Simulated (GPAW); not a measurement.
# How CdS (Hawleyite) absorbs and reflects light

Wanted: where CdS (Hawleyite) starts to absorb, how strongly, and its refractive index.

Calculated with GPAW 26.7.0; DFT, PBE, plane-wave PAW (GPAW data sets), scalar-relativistic, RPA, optical limit.

## 1. The starting structure

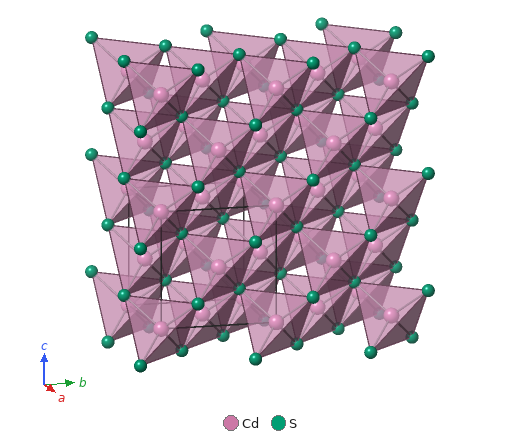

The cell as given, slightly off an axis (cadmium pink, sulfur teal). 1×2×2 cells are drawn. This picture shows the conventional cell, with its axes. Some periodic images of atoms are drawn too.

## 2. Ground state

The self-consistent density comes first; it also tells whether there is a gap, which decides the occupations and the need for a Drude term.

This step: DFT, PBE, plane-wave PAW (GPAW data sets), scalar-relativistic, ground state (GPAW 26.7.0).

The input, gs.py:

```python
from ase import Atoms
from ase.dft.bandgap import bandgap
from gpaw import GPAW, PW, FermiDirac

atoms = Atoms(['Cd', 'S'],
              cell=[[0.000000000000, 2.916500000000, 2.916500000000],
                    [2.916500000000, 0.000000000000, 2.916500000000],
                    [2.916500000000, 2.916500000000, 0.000000000000]],
              scaled_positions=[[0.000000000000, 0.000000000000, 0.000000000000],
                                [0.750000000000, 0.750000000000, 0.750000000000]],
              pbc=[True, True, True])
atoms.calc = GPAW(mode=PW(500), xc='PBE', kpts={'size': (7, 7, 7), 'gamma': True},
                  occupations=FermiDirac(0.05), maxiter=150, txt='gs.txt')
print('energy (eV)', atoms.get_potential_energy())
print('Fermi level (eV)', atoms.calc.get_fermi_level())
print('valence electrons', atoms.calc.get_number_of_electrons())
print('gap (eV)', bandgap(atoms.calc, output=None)[0])
print('direct gap (eV)', bandgap(atoms.calc, direct=True, output=None)[0])
atoms.calc.write('gs.gpw')
```

Run with:

```console
$ OMP_NUM_THREADS=1 python gs.py
```

Numbers of over 12 decimals in the logs are rounded to 6 here.

The log of the run:

```text
__  _  _
 | _ |_)|_||  |
 |__||  | ||/\| - 26.7.0

Versions:
  Python: 3.12.14
  ASE:    3.29.0
  Numpy:  2.5.5
  Scipy:  1.18.1
  Libxc:  7.0.0

Input parameters:
  mode=PW(ecut=500.0),
  kpts=MonkhorstPack(size=(7, 7, 7), gamma=True),
  maxiter=150,
  occupations=Occupations(name='fermi-dirac', width=0.05, fixmagmom=False),
  xc=XC(name='PBE')

Diagonalizing LCAO Hamiltonian
Converting LCAO to pw mode

                     S

       Cd

Atoms  # Å, Bohr magnetons
|   | symbol |        x |        y |        z |    initial magnetic moments |
| 0 |     Cd | 0.000000 | 0.000000 | 0.000000 | ( 0.0000,  0.0000,  0.0000) |
| 1 |      S | 4.374750 | 4.374750 | 4.374750 | ( 0.0000,  0.0000,  0.0000) |

Unit cell  # Å
| periodic |        x |        y |        z |  lengths |    angles |
|      yes | 0.000000 | 2.916500 | 2.916500 | 4.124554 | 60.000000 |
|      yes | 2.916500 | 0.000000 | 2.916500 | 4.124554 | 60.000000 |
|      yes | 2.916500 | 2.916500 | 0.000000 | 4.124554 | 60.000000 |

Number of symmetries: 24
Symmetry operations  # r_c * U_cc + t_c -> r_c
|    | kind |            matrix            |
|  0 |  E   |  1, 0, 0,  0, 1, 0,  0, 0, 1 |
|  1 |  σ   |  1, 0, 0,  0, 0, 1,  0, 1, 0 |
|  2 |  σ   |  1, 0,-1,  0, 1,-1,  0, 0,-1 |
|  3 |  C3  |  1, 0,-1,  0, 0,-1,  0, 1,-1 |
|  4 |  C3  |  1,-1, 0,  0,-1, 1,  0,-1, 0 |
|  5 |  σ   |  1,-1, 0,  0,-1, 0,  0,-1, 1 |
|  6 |  σ   |  0, 1, 0,  1, 0, 0,  0, 0, 1 |
|  7 |  C3  |  0, 1, 0,  0, 0, 1,  1, 0, 0 |
|  8 |  C2  |  0, 1,-1,  1, 0,-1,  0, 0,-1 |
|  9 |  S4  |  0, 1,-1,  0, 0,-1,  1, 0,-1 |
| 10 |  C3  |  0, 0, 1,  1, 0, 0,  0, 1, 0 |
| 11 |  σ   |  0, 0, 1,  0, 1, 0,  1, 0, 0 |
| 12 |  S4  |  0, 0,-1,  1, 0,-1,  0, 1,-1 |
| 13 |  C3  |  0, 0,-1,  0, 1,-1,  1, 0,-1 |
| 14 |  S4  |  0,-1, 1,  1,-1, 0,  0,-1, 0 |
| 15 |  C2  |  0,-1, 1,  0,-1, 0,  1,-1, 0 |
| 16 |  C3  |  0,-1, 0,  1,-1, 0,  0,-1, 1 |
| 17 |  S4  |  0,-1, 0,  0,-1, 1,  1,-1, 0 |
| 18 |  S4  | -1, 1, 0, -1, 0, 1, -1, 0, 0 |
| 19 |  C3  | -1, 1, 0, -1, 0, 0, -1, 0, 1 |
| 20 |  C3  | -1, 0, 1, -1, 1, 0, -1, 0, 0 |
| 21 |  S4  | -1, 0, 1, -1, 0, 0, -1, 1, 0 |
| 22 |  σ   | -1, 0, 0, -1, 1, 0, -1, 0, 1 |
| 23 |  C2  | -1, 0, 0, -1, 0, 1, -1, 1, 0 |

BZ-sampling:
  Number of BZ points: 343
  Number of IBZ points: 20

  Monkhorst-Pack size: [7, 7, 7]
  Monkhorst-Pack shift: [0, 0, 0]

K-points  # in reciprocal-cell coordinates
|     |                                coordinates |     weight |
|   0 | (  0.00000000,   0.00000000,   0.00000000) | 0.00291545 |
|   1 | (  0.14285714,   0.14285714,   0.00000000) | 0.01749271 |
|   2 | (  0.14285714,   0.14285714,   0.14285714) | 0.02332362 |
|   3 | (  0.28571429,   0.14285714,   0.14285714) | 0.03498542 |
|   4 | (  0.28571429,   0.28571429,   0.00000000) | 0.01749271 |
|   5 | (  0.28571429,   0.28571429,   0.14285714) | 0.06997085 |
|   6 | (  0.28571429,   0.28571429,   0.28571429) | 0.02332362 |
|   7 | (  0.42857143,  -0.28571429,  -0.28571429) | 0.03498542 |
|   8 | (  0.42857143,   0.28571429,  -0.42857143) | 0.13994169 |
|   9 | (  0.42857143,   0.28571429,  -0.28571429) | 0.06997085 |
| ... |                                            |            |
|  19 | (  0.42857143,   0.42857143,   0.42857143) | 0.02332362 |

Plane wave coefficients: 1275
Cutoff: 500.0 eV

Spin-components: 1 (collinear spins)
Bands:           13
Projectors:      11
Spin-degeneracy: 2
Datatype:        complex128

Parallelization:
  kpt:    1
  domain: 1
  band:   1

Density:
  Valence electrons: 18.0
  Components: 1
  Grid points: [24 24 24]
  Charge: 0.0  # |e|

Potential:
  Grid points: [24 24 24]

species:
  Cd:
    name:    Cadmium
    id:
    Z:       48.0
    valence: 12
    core:    36
    charge:  0.0  # [|e|]
    compensation charges:
      type: gauss
      rc: 0.38  # [Å]
      lmax: 2
    cutoffs:
      filter: 2.12  # [Å]
      core: 2.62  # [Å]
    projectors
    | kind |    occ | energy [eV] | rcut [Å] |
    |   5s |  2.000 |      -5.655 |    1.191 |
    |   5p |  0.000 |      -1.186 |    1.228 |
    |   4d | 10.000 |     -11.739 |    1.164 |
    |    s |        |      21.556 |    1.191 |
    |    p |        |      26.026 |    1.228 |
    |    d |        |      15.473 |    1.164 |

    Using partial waves for Cd as LCAO basis

  S:
    name:    Sulfur
    id:
    Z:       16.0
    valence: 6
    core:    10
    charge:  0.0  # [|e|]
    compensation charges:
      type: gauss
      rc: 0.24  # [Å]
      lmax: 2
    cutoffs:
      filter: 1.77  # [Å]
      core: 1.66  # [Å]
    projectors
    | kind |    occ | energy [eV] | rcut [Å] |
    |   3s |  2.000 |     -17.254 |    0.974 |
    |   3p |  4.000 |      -7.008 |    0.979 |
    |    s |        |       9.957 |    0.974 |
    |    p |        |      20.203 |    0.979 |
    |    d |        |       0.000 |    0.900 |

    Using partial waves for S as LCAO basis

Reference energy: -163030.738234  # eV

eigensolver:
  PPCG
  Converge bands: occupied
  niter=2

density mixing:
  MSR1-Mixer
  Pratt-step length: 0.05
  Maximum mixing coefficient: 0.75
  Old densities: 10
  SVD Regularization: 0.005
  Good broyden scale: 1.0
  Trust region scale: 1.0
  Backstep threshold: 4.0
  History deletion threshold: 6.0
  Fourier metric: weight=20.0, sigma=0.015

occupation numbers:
  Fermi-Dirac:
    width: 0.0500  # eV

poisson solver:
  ecut: 4000.0  # eV

xc functional:
  name: PBE with 2 nearest neighbor stencil

convergence criteria:
- Maximum [total energy] change in last 3 cyles: 0.0005 eV / valence electron
- Maximum integral of absolute [dens]ity change: 0.0001 electrons / valence electron
- Maximum integral of absolute [eigenst]ate change: 4e-08 eV^2 / valence electron
maximum number of iterations: 150

SCF iterations
|iter     |      energy | eigst |  dens |
|iter:   1||   -6.825569 | -0.42 |       |
|iter:   2||   -6.714997 | -2.00 | -1.12 |
|iter:   3||   -6.321920 | -1.21 | -1.16 |
|iter:   4||   -6.318078 | -2.95 | -1.70 |
|iter:   5||   -6.317548c| -3.46 | -2.13 |
|iter:   6||   -6.317623c| -4.75 | -2.72 |
|iter:   7||   -6.317630c| -6.14 | -3.44 |
|iter:   8||   -6.317630c| -7.42c| -4.27c|

Converged in 8 steps
SCF loop duration: 5.614 s (0.702 s/step)
Energy contributions relative to reference atoms: (reference = -163030.738234)

Energy contributions:
  Kinetic:          19.247356
  Coulomb:         -17.338939
  Zero:              0.124185
  External:          0.000000
  Xc:               -8.350232
  Entropy:          -0.000000
  Spinorbit:         0.000000
  ----------------------------
  Free energy:      -6.317630
  Extrapolated:     -6.317630

dipole moment: (-16.474158, -16.474158, -16.474158)  # |e|*Ang

Fermi level: 4.198
Eigenvalues  # (at kpt = [0.000, 0.000, 0.000])
| band index |      eig [eV] | occ [0-2] |
|          0 |        -8.784 |     2.000 |
|          1 |        -4.089 |     2.000 |
|          2 |        -4.089 |     2.000 |
|          3 |        -4.089 |     2.000 |
|          4 |        -3.602 |     2.000 |
|          5 |        -3.602 |     2.000 |
|          6 |         3.602 |     2.000 |
|          7 |         3.602 |     2.000 |
|          8 |         3.602 |     2.000 |
|          9 |         4.729 |     0.000 |
|         10 |        10.092 |     0.000 |
|         11 |        10.092 |     0.000 |
|         12 |        10.092 |     0.000 |

Gap: 1.127 eV
Transition (v -> c):
  (s=0, k=0, n=8, [0.00, 0.00, 0.00]) -> (s=0, k=0, n=9, [0.00, 0.00, 0.00])
No difference between direct/indirect transitions

--- standard output ---
energy (eV) -6.317630
Fermi level (eV) 4.198493
valence electrons 18.0
gap (eV) 1.127277
direct gap (eV) 1.127277
```

Run time: 7 s. Hardware: 1 thread of Arm Neoverse V2, shared host; peak memory 0.14 GiB.

Numbers from this step:

| Property | Result |
| --- | --- |
| energy | -6.318 eV |
| Fermi energy | 4.198 eV |
| gap on the k-mesh | 1.127 eV |
| direct gap on the mesh | 1.127 eV |
| electrons | 18 |

There is a gap, 1.13 eV on this mesh (points off the mesh can give less), so no carriers' term is needed.

## 3. Bands for the response

The response needs many more empty bands than the density does.

This step: DFT, PBE, plane-wave PAW (GPAW data sets), scalar-relativistic, bands at fixed density (GPAW 26.7.0).

The input, nscf.py:

```python
from ase.dft.bandgap import bandgap
from gpaw import GPAW, FermiDirac

calc = GPAW('gs.gpw').fixed_density(kpts={'size': (10, 10, 10), 'gamma': True}, nbands=40, convergence={'bands': 34},
                                    occupations=FermiDirac(0.001), txt='nscf.txt')
print('gap (eV)', bandgap(calc, output=None)[0])
print('direct gap (eV)', bandgap(calc, direct=True, output=None)[0])
print('top band over the Fermi level (eV)', min(calc.get_eigenvalues(kpt=k)[33] for k in range(len(calc.get_ibz_k_points()))) - calc.get_fermi_level())
calc.write('full.gpw', mode='all')
```

Run with:

```console
$ OMP_NUM_THREADS=1 python nscf.py
```

The log of the run:

```text
Diagonalizing LCAO Hamiltonian
Converting LCAO to pw mode
convergence criteria:
- Maximum integral of absolute [eigenst]ate change: 4e-08 eV^2 / valence electron
maximum number of iterations: 150

SCF iterations
|iter     |      energy | eigst |  dens |
|iter:   1||             | +3.53 |       |
|iter:   2||             | +1.94 |       |
|iter:   3||             | +0.87 |       |
|iter:   4||             | -0.05 |       |
|iter:   5||             | -0.79 |       |
|iter:   6||             | -1.50 |       |
|iter:   7||             | -2.21 |       |
|iter:   8||             | -2.82 |       |
|iter:   9||             | -3.46 |       |
|iter:  10||             | -4.07 |       |
|iter:  11||             | -4.76 |       |
|iter:  12||             | -5.41 |       |
|iter:  13||             | -6.04 |       |
|iter:  14||             | -6.63 |       |
|iter:  15||             | -7.22 |       |
|iter:  16||             | -7.67c|       |
SCF steps: 16
  __  _  _
 | _ |_)|_||  |
 |__||  | ||/\| - 26.7.0

Versions:
  Python: 3.12.14
  ASE:    3.29.0
  Numpy:  2.5.5
  Scipy:  1.18.1
  Libxc:  7.0.0

Input parameters:
  mode=PW(ecut=500.0),
  convergence={'bands': 34},
  gpts=array([24, 24, 24]),
  kpts=MonkhorstPack(size=(10, 10, 10), gamma=True),
  maxiter=150,
  nbands=40,
  occupations=Occupations(name='fermi-dirac', width=0.001, fixmagmom=False),
  parallel={},
  xc=XC(name='PBE')

--- standard output ---
gap (eV) 1.127277
direct gap (eV) 1.127277
top band over the Fermi level (eV) 30.658943
```

Run time: 70 s. Hardware: 1 thread; peak memory 0.19 GiB.

## 4. Dielectric function, RPA

Transitions between filled and empty bands, summed over the zone, give the optical response, so mesh, band count and broadening shape it.

The induced potential is part of this response.

This step: DFT, PBE, plane-wave PAW (GPAW data sets), scalar-relativistic, RPA, optical limit (GPAW 26.7.0).

The input, df.py:

```python
from gpaw.response.df import DielectricFunction

df = DielectricFunction('full.gpw', frequencies={'type': 'nonlinear', 'domega0': 0.03, 'omega2': 8},
                        ecut=50,
                        eta=0.15,
                        nbands=34,
                        txt='df.txt')
for direction in ['x']:
    df.get_dielectric_function(xc='RPA', direction=direction, filename=f'df_{direction}.csv')
```

Run with:

```console
$ OMP_NUM_THREADS=1 python df.py
```

The log of the run:

```text
Using integrator: PointIntegrator
NonLinearFrequencyDescriptor(from 0.000 to 48.339 eV, 461 points)
Nonperiodic BCs:  [False False False]
Using integrator: PointIntegrator
NonLinearFrequencyDescriptor(from 0.000 to 48.339 eV, 461 points)
Nonperiodic BCs:  [False False False]

Calculating chi0 body with:
    Ground state adapter containing:
    Number of spins: 1
    Number of kpoints: 1000
    Number of irreducible kpoints: 47
    Number of completely occupied states: 9
    Number of partially occupied states: 9

    Linear response parametrization:
    q_c: [0.0, 0.0, 0.0]
    Number of frequency points: 461
    Planewave cutoff: 50.0
    Number of bands: 34
    Number of planewaves: 51
    Broadening (eta): 0.15

Integrating chi0 body.

Symmetries of q_c:
    Direct symmetries (Uq -> q): 24
    Indirect symmetries (TUq -> q): 24
In total 48 allowed symmetries.

47 groups of equivalent kpoints. 95.3% reduction.

Integral kind: spectral function

Calculating chi0 optical extensions with:
    Ground state adapter containing:
    Number of spins: 1
    Number of kpoints: 1000
    Number of irreducible kpoints: 47
    Number of completely occupied states: 9
    Number of partially occupied states: 9

    Linear response parametrization:
    Number of frequency points: 461
    Planewave cutoff: 50.0
    Number of bands: 34
    Number of planewaves: 51
    Broadening (eta): 0.15
Integrating chi0 head and wings.

Symmetries of q_c:
    Direct symmetries (Uq -> q): 24
    Indirect symmetries (TUq -> q): 24
In total 48 allowed symmetries.

47 groups of equivalent kpoints. 95.3% reduction.

Integral kind: spectral function wings
```

It took 8.6 s on 1 thread; peak memory 0.27 GiB.

Read-outs, printed or worked out from the files:

| Item | Value |
| --- | --- |
| electronic dielectric constant ε∞, mean over x, y and z (by symmetry where fewer were run) | 5.934 |

The Im ε, E ∥ x has structure finer than the step of the table below, so its rows give means over 0.5 eV, whole bins alone (the curve runs from 0 to 14.0 eV). Peaks (eV: height): 1.84: 2.40, 3.85: 5.17, 4.24: 5.26, 6.02: 6.60, 7.67: 5.51.

Sum at mesh points, not converged in k; values under the direct gap are tails of Lorentzian lines. Im ε, E ∥ x against photon energy; means over each step:

| photon energy (eV) | Im ε, E ∥ x |
| --- | --- |
| 0.5 | 0.116 |
| 1.0 | 0.809 |
| 1.5 | 0.897 |
| 2.0 | 1.82 |
| 2.5 | 1.76 |
| 3.0 | 2.61 |
| 3.5 | 3.16 |
| 4.0 | 4.62 |
| 4.5 | 4.42 |
| 5.0 | 4.30 |
| 5.5 | 5.20 |
| 6.0 | 6.34 |
| 6.5 | 5.00 |
| 7.0 | 4.36 |
| 7.5 | 5.11 |
| 8.0 | 4.77 |
| 8.5 | 4.13 |
| 9.0 | 2.78 |
| 9.5 | 2.17 |
| 10.0 | 1.68 |
| 10.5 | 1.54 |
| 11.0 | 1.45 |
| 11.5 | 1.47 |
| 12.0 | 1.29 |
| 12.5 | 1.19 |
| 13.0 | 1.04 |
| 13.5 | 0.868 |

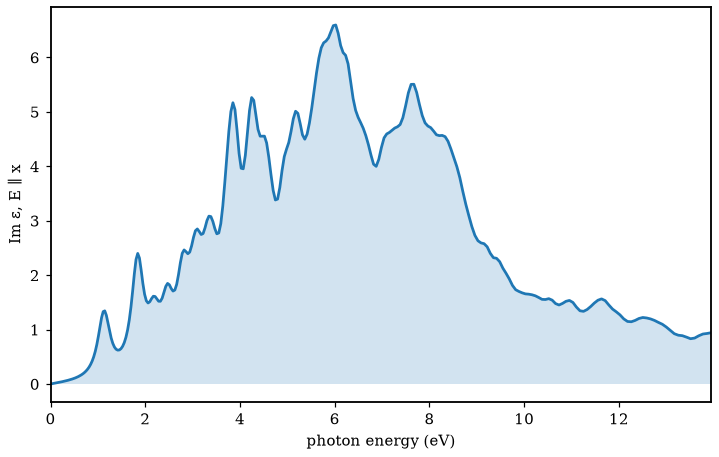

Im ε, E ∥ x against photon energy.

The reflectivity at normal incidence, E ∥ x has structure finer than the step of the table below, so its rows give means over 0.5 eV, whole bins alone (the curve runs from 0 to 14.0 eV). Peaks (eV: height): 1.77: 21.2, 3.81: 25.6, 4.24: 25.0, 6.07: 30.0, 8.77: 38.1, 11.87: 22.1.

Sum at mesh points, not converged in k. Table of reflectivity at normal incidence, E ∥ x by photon energy; means over each step:

| photon energy (eV) | reflectivity at normal incidence, E ∥ x (%) |
| --- | --- |
| 0.5 | 17.9 |
| 1.0 | 18.9 |
| 1.5 | 19.0 |
| 2.0 | 18.8 |
| 2.5 | 19.3 |
| 3.0 | 20.7 |
| 3.5 | 21.9 |
| 4.0 | 23.7 |
| 4.5 | 21.8 |
| 5.0 | 22.0 |
| 5.5 | 24.5 |
| 6.0 | 29.1 |
| 6.5 | 27.2 |
| 7.0 | 23.3 |
| 7.5 | 27.3 |
| 8.0 | 31.2 |
| 8.5 | 35.5 |
| 9.0 | 36.0 |
| 9.5 | 33.8 |
| 10.0 | 28.7 |
| 10.5 | 24.0 |
| 11.0 | 21.2 |
| 11.5 | 18.9 |
| 12.0 | 21.4 |
| 12.5 | 18.3 |
| 13.0 | 19.6 |
| 13.5 | 14.8 |

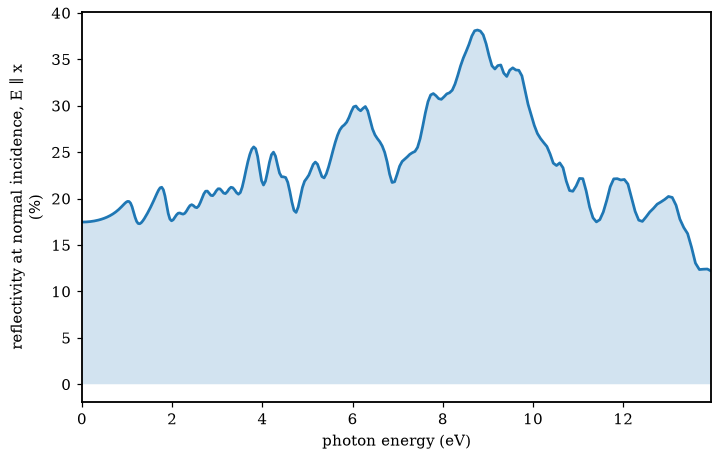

Reflectivity at normal incidence, E ∥ x, plotted against photon energy.

The Im ε, E ∥ x has structure finer than the step of the table below, so its rows give means over 1 eV, whole bins alone (the curve runs from 0 to 14.0 eV). Peaks (eV: height): without local fields 3.8: 5.48, 4.2: 5.66, 6.0: 8.84, 7.6: 7.85; with local fields 1.8: 2.40, 3.8: 5.17, 4.2: 5.26, 6.0: 6.60, 7.7: 5.51.

Sum at mesh points, not converged in k; values under the direct gap are tails of Lorentzian lines. Im ε, E ∥ x against photon energy; means over each step:

| photon energy (eV) | without local fields | with local fields |
| --- | --- | --- |
| 1 | 0.620 | 0.621 |
| 2 | 1.61 | 1.60 |
| 3 | 2.60 | 2.51 |
| 4 | 4.66 | 4.35 |
| 5 | 5.00 | 4.33 |
| 6 | 7.88 | 5.94 |
| 7 | 6.90 | 4.54 |
| 8 | 5.85 | 4.84 |
| 9 | 2.78 | 2.92 |
| 10 | 1.82 | 1.74 |
| 11 | 1.67 | 1.46 |
| 12 | 1.32 | 1.32 |
| 13 | 0.949 | 1.04 |

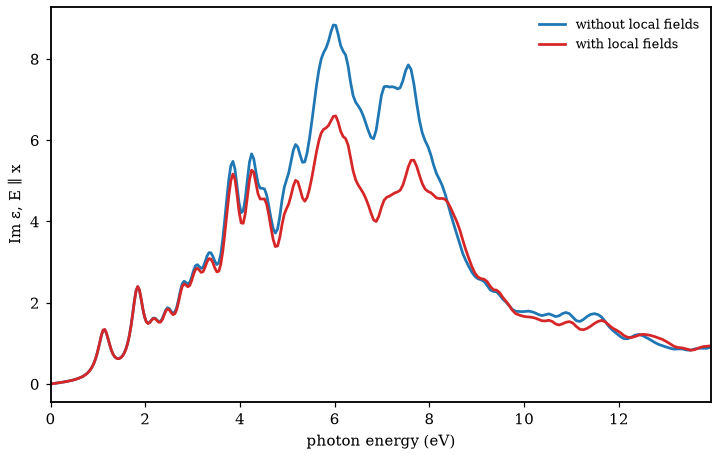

Im ε, E ∥ x, plotted against photon energy.

The loss function −Im 1/ε at q → 0, E ∥ x has structure finer than the step of the table below, so its rows give means over 1 eV, whole bins alone (the curve runs from 0 to 14.0 eV). Peaks (eV: height): 13.5: 1.19.

Sum at mesh points, not converged in k; values under the direct gap are tails of Lorentzian lines. Table of loss function −Im 1/ε at q → 0, E ∥ x by energy loss; means over each step:

| energy loss (eV) | loss function −Im 1/ε at q → 0, E ∥ x |
| --- | --- |
| 1 | 0.0159 |
| 2 | 0.0397 |
| 3 | 0.0559 |
| 4 | 0.0902 |
| 5 | 0.116 |
| 6 | 0.141 |
| 7 | 0.202 |
| 8 | 0.204 |
| 9 | 0.301 |
| 10 | 0.517 |
| 11 | 0.676 |
| 12 | 0.756 |
| 13 | 0.975 |

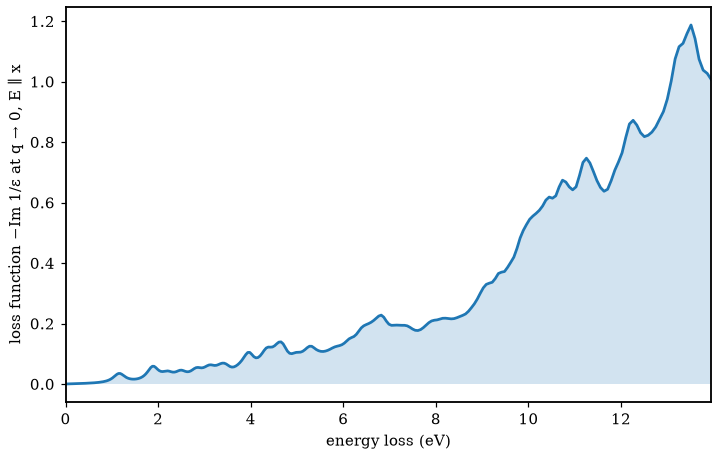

Loss function −Im 1/ε at q → 0, E ∥ x, plotted against energy loss.

From ε follow the optical constants at some laser and lamp lines:

| wavelength (nm) | n | k | R (%) | 1/α |
| --- | --- | --- | --- | --- |
| 800 | 2.56 | 0.146 | 19.4 | 436 nm |
| 633 | 2.38 | 0.376 | 17.7 | 134 nm |
| 532 | 2.48 | 0.310 | 18.8 | 137 nm |
| 450 | 2.59 | 0.443 | 20.8 | 81 nm |
| 405 | 2.55 | 0.552 | 21.0 | 58 nm |
| 308 | 2.38 | 0.831 | 21.5 | 29 nm |
| 193 | 1.75 | 1.460 | 27.8 | 11 nm |

Below the direct gap, k and the depth come from the tails of the Lorentzian lines, not from transitions.

Rows near the edge hang on the gap, which this functional as a rule makes too small, and phonon-assisted absorption is left out.

## 5. What came out

```yaml
electronic_dielectric_constant_eps_infinity_mean_over_x_y_and_z_by_symmetry_where_fewer_were_run_rpa: 5.93
```

What this shows: At this level (PBE, RPA) CdS has ε∞ = 5.93 and n = 2.53 at 1550 nm. On the mesh the gap is 1.13 eV and the least direct gap 1.13 eV. Local fields change the static value along x from 6.55 to 5.93 (-9 %). Excitons and phonon-assisted transitions are missing; PBE gaps are as a rule too small, which pulls the onset down and ε∞ up. In this version of GPAW the matrix elements of the optical limit are incomplete, which can lower ε − 1 by up to a tenth where first-row anions or d states rule, and shift it by more in d metals. The sum runs over mesh points 0.19 Å⁻¹ apart with no interpolation, so peaks are partly noise of the mesh; over so small a direct gap single mesh points weigh heavily, so ε∞, n and their changes from run to run can be far off.

[Machine, clock and banner lines and Python warnings are left out of the logs.]

[Logs are printed without paths, hosts, clocks, repeated set-up lines and the standing remarks that a program may print on its own settings, such as how far it seeks lower states.]

[Hosts, paths, dates, database ids (printed as entryN), source tags and the programs' standing remarks are cut or masked in the printed files.]
